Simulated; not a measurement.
## Geometry relaxation of MoC18Cl2O2 (part 1 of 3)

MoC18Cl2O2 (slab, 23 atoms in the cell), computed with DFT PBE+D3(BJ), scalar-relativistic, plane waves, PAW, no spin polarisation.

The structure derives from an entry of the Crystallography Open Database. The input holds or restrains some coordinates. Forces given for the steps count only the free coordinates. It belongs to a series of runs on one base structure; here: 1 MoO2Cl2 a cell, donor, over a top C site.

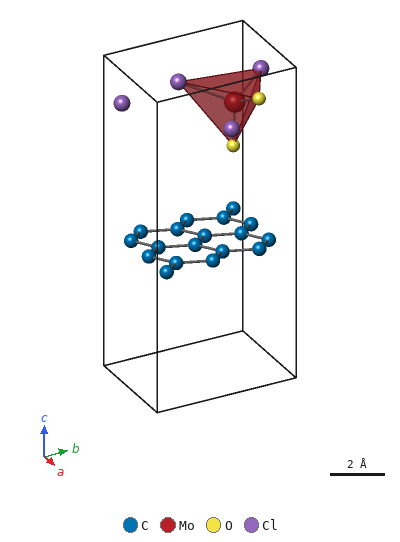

*The structure as given in the input (polyhedral view of the cell of the calculation, with the vacuum cut short, seen slightly off an axis; polyhedra are completed across the faces of the cell). An atom can appear more than once, as a periodic image.*

Results in brief:

| quantity | value |
| --- | --- |
| outcome | converged under the restraints of the input |
| electrons treated | 112 |
| free energy | −12771.1926 eV |
| work function, top face | 4.99 eV |
| work function, bottom face | 4.26 eV |
| Fermi energy | −1.635 eV |
| gap on the k-point mesh | 0.05 eV |
| final volume | 971.57 Å³ |
| work function (upper face) | 4.99 eV |
| largest force (length of the vector) at the end, held atoms and coordinates included | 0.043 eV/Å |
| hardware | 2 threads of Arm Neoverse V2, 24 GiB of memory available, shared host |
| wall time | 8.8 min (CPU time 18 min) |
| peak memory | 1.4 GiB |

Notes:

The program warns: the exchange-correlation potential is rough where the density is thin.

Input:
```yaml
crystal:
  lattice:
    - [7.3951485247, 0.0, 0.0]
    - [-3.6975742623, 6.4043864871, 0.0]
    - [0.0, 0.0, 20.5139100066]
  atoms:
    - { symbol: C, position: [0.5555555556, 0.4444444444, 0.3899792871] }
    - { symbol: C, position: [0.5555555556, 0.7777777778, 0.3899792871] }
    - { symbol: C, position: [0.5555555556, 0.1111111111, 0.3899792871] }
    - { symbol: C, position: [0.8888888889, 0.4444444444, 0.3899792871] }
    - { symbol: C, position: [0.8888888889, 0.7777777778, 0.3899792871] }
    - { symbol: C, position: [0.8888888889, 0.1111111111, 0.3899792871] }
    - { symbol: C, position: [0.2222222222, 0.4444444444, 0.3899792871] }
    - { symbol: C, position: [0.2222222222, 0.7777777778, 0.3899792871] }
    - { symbol: C, position: [0.2222222222, 0.1111111111, 0.3899792871] }
    - { symbol: C, position: [0.4444444444, 0.2222222222, 0.3900577707] }
    - { symbol: C, position: [0.4444444444, 0.5555555556, 0.3900577707] }
    - { symbol: C, position: [0.4444444444, 0.8888888889, 0.3900577707] }
    - { symbol: C, position: [0.7777777778, 0.2222222222, 0.3900577707] }
    - { symbol: C, position: [0.7777777778, 0.5555555556, 0.3900577707] }
    - { symbol: C, position: [0.7777777778, 0.8888888889, 0.3900577707] }
    - { symbol: C, position: [0.1111111111, 0.2222222222, 0.3900577707] }
    - { symbol: C, position: [0.1111111111, 0.5555555556, 0.3900577707] }
    - { symbol: C, position: [0.1111111111, 0.8888888889, 0.3900577707] }
    - { symbol: Mo, position: [0.1265407312, 0.8937895782, 0.5907508613] }
    - { symbol: O, position: [0.3761335318, 0.9730286016, 0.6136865182] }
    - { symbol: O, position: [0.1111111111, 0.8888888889, 0.5080265051] }
    - { symbol: Cl, position: [0.0302933427, 1.1182285168, 0.6304946254] }
    - { symbol: Cl, position: [-0.0885302472, 0.5704932662, 0.6304946254] }
basis:
  ecutwfc: 420
kpoints:
  mp_grid: { grid: [3, 3, 1] }
hamiltonian:
  xc: pbe
  dispersion: d3bj
scf:
  occupations: { method: gaussian, width: 0.05 }
output:
  forces: true
  eigenvalues: true
  write_density: true
  write_potential: true
  elf: true
  volumetric_format: npy
relax:
  adjacent_minimum: "off"
  f_tol: 0.04
  max_steps: 100
  constraints: [{ sites: [0] }]
efield:
  axis: 3
  dipole_correction: true
  ramp_width: 0.04
```

Run as:
```bash
dft run input.yaml --threads 2 --pin off --max-ram 5120MiB --backend cpu --events-out ev --progress --plain --runs-dir out
```

What the program printed:
```
Engine: dft, aarch64-unknown-linux-gnu
Pseudopotentials: kind: paw
Pseudopotential: C, paw, valence charge 4, recommended cutoff 420 eV (normal), C.paw
Pseudopotential: Mo, paw, valence charge 14, recommended cutoff 420 eV (normal), Mo.paw
Pseudopotential: O, paw, valence charge 6, recommended cutoff 420 eV (normal), O.paw
Pseudopotential: Cl, paw, valence charge 7, recommended cutoff 420 eV (normal), Cl.paw
Functional definition: PBE
  parameter kappa = 0.804
  parameter beta = 0.06672455060314922
  exchange = pbe_x(kappa = kappa, mu = beta*pi^2/3)
  correlation = pbe_c(beta = beta)
Crystal: 23 atoms, lattice volume = 971.567 Å³
Basis set: ecut = 420 eV, 19053 PW (Γ), exchange–correlation on 100×100×288 points (8 copies of the dense FFT grid, shifted against one another)
Bands: 79, of which v1, the nominal top of the filled ones, is band 56 counted from 1 (55 counted from 0)
Symmetry: 1 space group operations
Space group: P1 (ITA 1), of the structure as read, at distance tolerance 9.9e-5 Å
k-points: 5 of 9 (time reversal used)
Non-local potential: C, projectors of the file, l = 0: 2, l = 1: 2, l = 2: 1
Non-local potential: Mo, projectors of the file, l = 0: 3, l = 1: 2, l = 2: 2, l = 3: 1
Non-local potential: O, projectors of the file, l = 0: 2, l = 1: 2, l = 2: 1
Non-local potential: Cl, projectors of the file, l = 0: 2, l = 1: 2, l = 2: 2
PAW form: soft (Blöchl's): semilocal exchange-correlation on the pseudo side does not see the compensation charge
PAW one-centre angular grid: C, 110 points (default); XC on 64 Gauss nodes
PAW one-centre angular grid: Mo, 590 points (default); XC on 64 Gauss nodes
PAW one-centre angular grid: O, 110 points (default); XC on 64 Gauss nodes
PAW one-centre angular grid: Cl, 110 points (default); XC on 64 Gauss nodes
Initial density: superposition of atomic densities (neutral atoms: chi_scale 0, normalization atom), corrected by the library's trained network
Initial wavefunctions: pseudopotential atomic-orbital guess
Functional: x = pbe(κ = 0.804, μ = 0.2195149727645171), c = pbe(β = 0.06672455060314922)
SCF iter   1: F=—  HF=-12770.856614 eV  |F-HF|=—  |Δ(HF+E_count)|=         —  Δρ=3.87e-3  dr2=2.39e-1  ethr=1.77e-3  p=-0.091 e·Å  D=-1.69e-2 V/Å  ΔV_dip=0.35 eV  dr2_dipole=3.25e-3  V_vac-E_F(+/−)=4.68/4.33 eV  ⟨swp⟩=8.0  Hψ=1974  notcnv=0  defer=45
efield: sawtooth ramp at fractional position 0.9902 (placed from the atoms, in the widest stretch of the axis that holds none; the zero of the levels goes with the place), width 0.0400; the density the first Hamiltonian is built on has a dipole p = -0.091 e·Å; the dipole correction subtracts the counter field D = -1.69e-2 V/Å, which shifts the + side's vacuum level by +0.35 eV against the − side's; the planar-averaged density in the ramp window peaks in size at 3.9e-5 e/Å³
preconditioner: auto → LDOS  [metal: Δε(μ)=0.040 eV  Ē_g=13.016 eV  σ=0.050 eV  W_gap=0.40  n_scr=108 (ndim 8)  ℏωp=12.1 eV  f_vac=0.681  D(μ)=8.67/eV (n_scr^D=38)  β→1.0]
SCF iter   2: F=—  HF=-12770.990582 eV  |F-HF|=—  |Δ(HF+E_count)|=   1.34e-1  Δρ=9.65e-3  dr2=1.17e0  ethr=2.13e-4  p=-0.143 e·Å  D=-2.67e-2 V/Å  ΔV_dip=0.55 eV  dr2_dipole=4.08e-2  V_vac-E_F(+/−)=4.81/4.27 eV  ⟨swp⟩=3.4  Hψ=785  notcnv=0  defer=82  recentre
SCF iter   3: F=—  HF=-12770.824692 eV  |F-HF|=—  |Δ(HF+E_count)|=   1.66e-1  Δρ=1.59e-3  dr2=5.65e-2  ethr=2.13e-4  p=-0.104 e·Å  D=-1.94e-2 V/Å  ΔV_dip=0.40 eV  dr2_dipole=4.41e-3  V_vac-E_F(+/−)=4.69/4.29 eV  ⟨swp⟩=3.0  Hψ=628  notcnv=0  defer=82
SCF iter   4: F=—  HF=-12770.818556 eV  |F-HF|=—  |Δ(HF+E_count)|=   6.14e-3  Δρ=7.99e-4  dr2=7.31e-3  ethr=5.04e-5  p=-0.099 e·Å  D=-1.84e-2 V/Å  ΔV_dip=0.38 eV  dr2_dipole=5.24e-5  V_vac-E_F(+/−)=4.64/4.26 eV  ⟨swp⟩=2.0  Hψ=610  notcnv=0  defer=82
SCF iter   5: F=—  HF=-12770.817732 eV  |F-HF|=—  |Δ(HF+E_count)|=   8.24e-4  Δρ=1.82e-4  dr2=2.99e-4  ethr=6.53e-6  p=-0.100 e·Å  D=-1.87e-2 V/Å  ΔV_dip=0.38 eV  dr2_dipole=2.49e-5  V_vac-E_F(+/−)=4.64/4.26 eV  ⟨swp⟩=2.0  Hψ=555  notcnv=0  defer=82
SCF iter   6: F=—  HF=-12770.818056 eV  |F-HF|=—  |Δ(HF+E_count)|=   3.24e-4  Δρ=7.13e-5  dr2=6.61e-5  ethr=2.67e-7  p=-0.099 e·Å  D=-1.85e-2 V/Å  ΔV_dip=0.38 eV  dr2_dipole=4.08e-6  V_vac-E_F(+/−)=4.64/4.26 eV  ⟨swp⟩=2.0  Hψ=548  notcnv=0  defer=82
SCF iter   7: F=-12770.818173 eV  HF=-12770.818155 eV  |F-HF|=1.83e-5  |Δ(HF+E_count)|=   9.91e-5  Δρ=3.67e-5  dr2=2.20e-5  ethr=3.57e-8  p=-0.100 e·Å  D=-1.85e-2 V/Å  ΔV_dip=0.38 eV  dr2_dipole=1.83e-6  V_vac-E_F(+/−)=4.64/4.26 eV  ⟨swp⟩=43.4  Hψ=5250  notcnv=0
SCF 1 converged in 7 iterations: F = -12770.818173 eV  dr2 = 2.20e-5
  greatest PAW one-centre occupation: 0.999 electrons in one spin orbital (limit 2), on the Mo atom at site 18 (counted from 0), in its partial waves of l = 0
relax step   1: F+E_penalty+E_count = -12770.81817325 eV  Δ(F+E_penalty+E_count) = +0.000e0 eV  max|allowed force component| = 9.262e-1 eV/Å  Δτ_max = 0.0000 Å  (7 SCF iters, dr2 threshold 4.00e-5 eV, accepted)
Initial density: handed on by an earlier stage of this run
Initial wavefunctions: those handed on with the density
iter 1 solved again at ethr=5.90e-4 eV; its pass at ethr=3.10e-3 eV (dr2=6.61e-1 eV) is discarded
SCF iter   1: F=—  HF=-12771.108257 eV  |F-HF|=—  |Δ(HF+E_count)|=         —  Δρ=9.78e-3  dr2=6.69e-1  ethr=5.90e-4  p=-0.100 e·Å  D=-1.85e-2 V/Å  ΔV_dip=0.38 eV  dr2_dipole=2.92e-2  V_vac-E_F(+/−)=4.63/4.25 eV  ⟨swp⟩=1.0  Hψ=1542  notcnv=0  defer=62
efield: sawtooth ramp at fractional position 0.9902 (handed on by an earlier solve), width 0.0400; the density the first Hamiltonian is built on has a dipole p = -0.100 e·Å; the dipole correction subtracts the counter field D = -1.85e-2 V/Å, which shifts the + side's vacuum level by +0.38 eV against the − side's; the planar-averaged density in the ramp window peaks in size at 1.5e-6 e/Å³
preconditioner: auto → LDOS  [metal: Δε(μ)=0.005 eV  Ē_g=12.754 eV  σ=0.050 eV  W_gap=0.06  n_scr=108 (ndim 8)  ℏωp=12.1 eV  f_vac=0.681  D(μ)=9.20/eV (n_scr^D=38)  β→1.0]
SCF iter   2: F=—  HF=-12771.050009 eV  |F-HF|=—  |Δ(HF+E_count)|=   5.82e-2  Δρ=5.22e-3  dr2=4.26e-1  ethr=5.90e-4  p=-0.021 e·Å  D=-3.96e-3 V/Å  ΔV_dip=0.08 eV  dr2_dipole=5.10e-2  V_vac-E_F(+/−)=4.39/4.31 eV  ⟨swp⟩=3.0  Hψ=669  notcnv=0  defer=62
SCF iter   3: F=—  HF=-12770.949423 eV  |F-HF|=—  |Δ(HF+E_count)|=   1.01e-1  Δρ=1.05e-3  dr2=2.57e-2  ethr=3.80e-4  p=-0.068 e·Å  D=-1.27e-2 V/Å  ΔV_dip=0.26 eV  dr2_dipole=5.32e-3  V_vac-E_F(+/−)=4.51/4.25 eV  ⟨swp⟩=3.0  Hψ=660  notcnv=0  defer=65
SCF iter   4: F=—  HF=-12770.948316 eV  |F-HF|=—  |Δ(HF+E_count)|=   1.11e-3  Δρ=3.39e-4  dr2=2.05e-3  ethr=2.30e-5  p=-0.060 e·Å  D=-1.12e-2 V/Å  ΔV_dip=0.23 eV  dr2_dipole=3.79e-4  V_vac-E_F(+/−)=4.47/4.25 eV  ⟨swp⟩=2.0  Hψ=521  notcnv=0  defer=78
SCF iter   5: F=—  HF=-12770.948344 eV  |F-HF|=—  |Δ(HF+E_count)|=   2.77e-5  Δρ=1.32e-4  dr2=2.13e-4  ethr=1.83e-6  p=-0.058 e·Å  D=-1.08e-2 V/Å  ΔV_dip=0.22 eV  dr2_dipole=3.21e-6  V_vac-E_F(+/−)=4.47/4.25 eV  ⟨swp⟩=2.0  Hψ=565  notcnv=0  defer=78
SCF iter   6: F=—  HF=-12770.948330 eV  |F-HF|=—  |Δ(HF+E_count)|=   1.44e-5  Δρ=5.52e-5  dr2=6.04e-5  ethr=1.90e-7  p=-0.057 e·Å  D=-1.07e-2 V/Å  ΔV_dip=0.22 eV  dr2_dipole=8.91e-6  V_vac-E_F(+/−)=4.47/4.25 eV  ⟨swp⟩=2.0  Hψ=512  notcnv=0  defer=78
SCF iter   7: F=-12770.948339 eV  HF=-12770.948343 eV  |F-HF|=3.16e-6  |Δ(HF+E_count)|=   1.29e-5  Δρ=3.27e-5  dr2=1.46e-5  ethr=4.79e-8  p=-0.058 e·Å  D=-1.08e-2 V/Å  ΔV_dip=0.22 eV  dr2_dipole=2.12e-8  V_vac-E_F(+/−)=4.47/4.25 eV  ⟨swp⟩=30.2  Hψ=4285  notcnv=0
SCF 2 converged in 7 iterations: F = -12770.948339 eV  dr2 = 1.46e-5
relax step   2: F+E_penalty+E_count = -12770.94833936 eV  Δ(F+E_penalty+E_count) = -1.302e-1 eV  max|allowed force component| = 3.219e-1 eV/Å  Δτ_max = 0.1933 Å  (7 SCF iters, dr2 threshold 5.36e-5 eV, accepted)
[... from here on the SCF iterations and repeated set-up lines of each step are left out, up to the last step ...]
SCF 3 converged in 7 iterations: F = -12770.974885 eV  dr2 = 2.18e-6
relax step   3: F+E_penalty+E_count = -12770.97488500 eV  Δ(F+E_penalty+E_count) = -2.655e-2 eV  max|allowed force component| = 3.128e-1 eV/Å  Δτ_max = 0.1949 Å  (7 SCF iters, dr2 threshold 6.48e-6 eV, accepted)
SCF 4 converged in 7 iterations: F = -12770.987673 eV  dr2 = 9.40e-6
relax step   4: F+E_penalty+E_count = -12770.98767348 eV  Δ(F+E_penalty+E_count) = -1.279e-2 eV  max|allowed force component| = 2.054e-1 eV/Å  Δτ_max = 0.1493 Å  (7 SCF iters, dr2 threshold 1.18e-5 eV, accepted)
SCF 5 converged in 6 iterations: F = -12770.991543 eV  dr2 = 3.86e-6
relax step   5: F+E_penalty+E_count = -12770.99154311 eV  Δ(F+E_penalty+E_count) = -3.870e-3 eV  max|allowed force component| = 3.157e-1 eV/Å  Δτ_max = 0.2000 Å  (6 SCF iters, dr2 threshold 1.82e-5 eV, accepted)
SCF 6 converged in 4 iterations: F = -12770.997480 eV  dr2 = 3.24e-5
relax step   6: F+E_penalty+E_count = -12770.99747995 eV  Δ(F+E_penalty+E_count) = -5.937e-3 eV  max|allowed force component| = 1.019e-1 eV/Å  Δτ_max = 0.0472 Å  (4 SCF iters, dr2 threshold 4.30e-5 eV, accepted)
SCF 7 converged in 7 iterations: F = -12771.004829 eV  dr2 = 9.41e-8
relax step   7: F+E_penalty+E_count = -12771.00482908 eV  Δ(F+E_penalty+E_count) = -7.349e-3 eV  max|allowed force component| = 7.235e-2 eV/Å  Δτ_max = 0.1495 Å  (7 SCF iters, accepted)
SCF 8 converged in 10 iterations: F = -12771.009487 eV  dr2 = 9.62e-9
relax step   8: F+E_penalty+E_count = -12771.00948659 eV  Δ(F+E_penalty+E_count) = -4.658e-3 eV  max|allowed force component| = 5.025e-1 eV/Å  Δτ_max = 0.1950 Å  (10 SCF iters, accepted)
SCF 9 converged in 5 iterations: F = -12771.019734 eV  dr2 = 3.89e-6
relax step   9: F+E_penalty+E_count = -12771.01973391 eV  Δ(F+E_penalty+E_count) = -1.025e-2 eV  max|allowed force component| = 4.080e-1 eV/Å  Δτ_max = 0.1250 Å  (5 SCF iters, dr2 threshold 1.00e-4 eV, accepted)
SCF 10 converged in 6 iterations: F = -12771.031203 eV  dr2 = 8.03e-5
relax step  10: F+E_penalty+E_count = -12771.03120328 eV  Δ(F+E_penalty+E_count) = -1.147e-2 eV  max|allowed force component| = 2.647e-1 eV/Å  Δτ_max = 0.1950 Å  (6 SCF iters, dr2 threshold 1.00e-4 eV, accepted)
SCF 11 converged in 7 iterations: F = -12771.047898 eV  dr2 = 1.19e-5
relax step  11: F+E_penalty+E_count = -12771.04789813 eV  Δ(F+E_penalty+E_count) = -1.669e-2 eV  max|allowed force component| = 2.926e-1 eV/Å  Δτ_max = 0.1911 Å  (7 SCF iters, dr2 threshold 2.95e-5 eV, accepted)
SCF 12 converged in 5 iterations: F = -12771.058023 eV  dr2 = 3.45e-5
relax step  12: F+E_penalty+E_count = -12771.05802278 eV  Δ(F+E_penalty+E_count) = -1.012e-2 eV  max|allowed force component| = 7.286e-1 eV/Å  Δτ_max = 0.1951 Å  (5 SCF iters, dr2 threshold 3.60e-5 eV, accepted)
SCF 13 converged in 7 iterations: F = -12771.088676 eV  dr2 = 8.78e-6
relax step  13: F+E_penalty+E_count = -12771.08867599 eV  Δ(F+E_penalty+E_count) = -3.065e-2 eV  max|allowed force component| = 2.244e-1 eV/Å  Δτ_max = 0.2000 Å  (7 SCF iters, dr2 threshold 1.00e-4 eV, accepted)
SCF 14 converged in 6 iterations: F = -12771.111590 eV  dr2 = 4.62e-6
relax step  14: F+E_penalty+E_count = -12771.11158973 eV  Δ(F+E_penalty+E_count) = -2.291e-2 eV  max|allowed force component| = 2.409e-1 eV/Å  Δτ_max = 0.1954 Å  (6 SCF iters, dr2 threshold 4.77e-6 eV, accepted)
SCF 15 converged in 7 iterations: F = -12771.136551 eV  dr2 = 1.06e-6
relax step  15: F+E_penalty+E_count = -12771.13655128 eV  Δ(F+E_penalty+E_count) = -2.496e-2 eV  max|allowed force component| = 5.910e-1 eV/Å  Δτ_max = 0.1965 Å  (7 SCF iters, dr2 threshold 5.51e-6 eV, accepted)
SCF 16 converged in 5 iterations: F = -12771.157855 eV  dr2 = 2.65e-5
relax step  16: F+E_penalty+E_count = -12771.15785520 eV  Δ(F+E_penalty+E_count) = -2.130e-2 eV  max|allowed force component| = 2.977e-1 eV/Å  Δτ_max = 0.1427 Å  (5 SCF iters, dr2 threshold 1.00e-4 eV, accepted)
SCF 17 converged in 5 iterations: F = -12771.179447 eV  dr2 = 6.57e-6
relax step  17: F+E_penalty+E_count = -12771.17944670 eV  Δ(F+E_penalty+E_count) = -2.159e-2 eV  max|allowed force component| = 3.553e-1 eV/Å  Δτ_max = 0.1986 Å  (5 SCF iters, dr2 threshold 2.25e-5 eV, accepted)
SCF 18 converged in 5 iterations: F = -12771.179168 eV  dr2 = 1.27e-5
relax step  18: F+E_penalty+E_count = -12771.17916819 eV  Δ(F+E_penalty+E_count) = +2.785e-4 eV  max|allowed force component| = 5.902e-1 eV/Å  Δτ_max = 0.1949 Å  (5 SCF iters, dr2 threshold 3.20e-5 eV, rejected (line search))
SCF 19 converged in 9 iterations: F = -12771.187198 eV  dr2 = 9.56e-8
```
